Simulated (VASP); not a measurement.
# How the atoms of PtS₂ vibrate

PtS₂ (space group P3̄m1, No. 164). The arrows show how the atoms move in two of the vibrations at the zone centre; half a period later all arrows turn round. Modes computed with PBEsol in VASP (14 × 14 × 10 k-points), at the computed lattice constants.

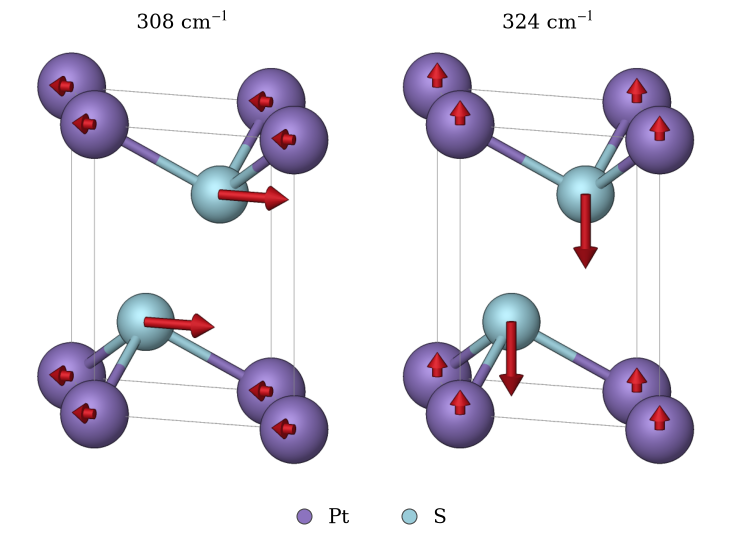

- The mode at 308 cm⁻¹ is twofold, so the motion can also point elsewhere; in it S has 75 % of the kinetic energy. It absorbs infrared light.
- The mode at 324 cm⁻¹: S has 75 % of the kinetic energy. It absorbs infrared light.
- For polar vibrations these are the transverse frequencies; the longitudinal partner, which the crystal's own electric field lifts, lies higher.

Measured cost: 12 min on 4 MPI ranks of AMD EPYC 9R45 (Zen 5), shared host (VASP, DFPT phonons and dielectric response, PBEsol, PtS2, 3 atoms, k-mesh 14×14×10, cutoff 500 eV).
